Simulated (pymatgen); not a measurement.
# CaCrO₃: X-ray and neutron lines compared

CaCrO₃, orthorhombic, space group Pnma (No. 62), a = 5.472 Å, b = 7.549 Å and c = 5.333 Å (computed by DFT). Both patterns were computed from this one structure by kinematic theory, for Cu Kα radiation (1.5418 Å) and neutrons of 1.5402 Å (nuclear scattering alone). The axis d doesn’t depend on the wavelength, so lines of the same planes stand at the same place.

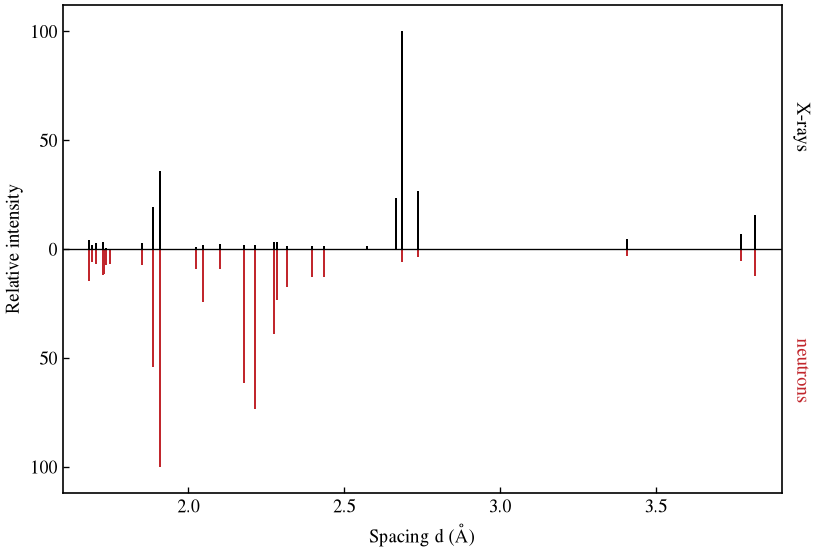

In the range that both cover, (121) (d = 2.685 Å) is the strongest line with X-rays and (202) (d = 1.910 Å) with neutrons. (220) goes from 2 % with X-rays to 73 % with neutrons. (121) goes from 100 % with X-rays to 6 % with neutrons. X-rays scatter from electrons, so Cr with 24 of them outweighs O with 8, and the atoms' scattering falls off towards small d. Neutrons scatter from nuclei, without such a fall-off, and with scattering lengths that have nothing to do with the number of electrons: 3.6 fm for Cr, 4.7 fm for Ca and 5.8 fm for O. The X-ray pattern was computed with B factors of 1.4 to 2.0 Å², the neutron pattern with B factors of 0.4 to 0.6 Å². Both patterns are scaled to their strongest line in the range shown; lines under about 2 % are missing.

Run times and hardware (pymatgen, CaCrO3), all on 1 thread of Arm Neoverse V1, shared host:

| run | wall time |
| --- | --- |
| X-ray powder pattern | 1.4 s |
| neutron powder pattern | 1.4 s |
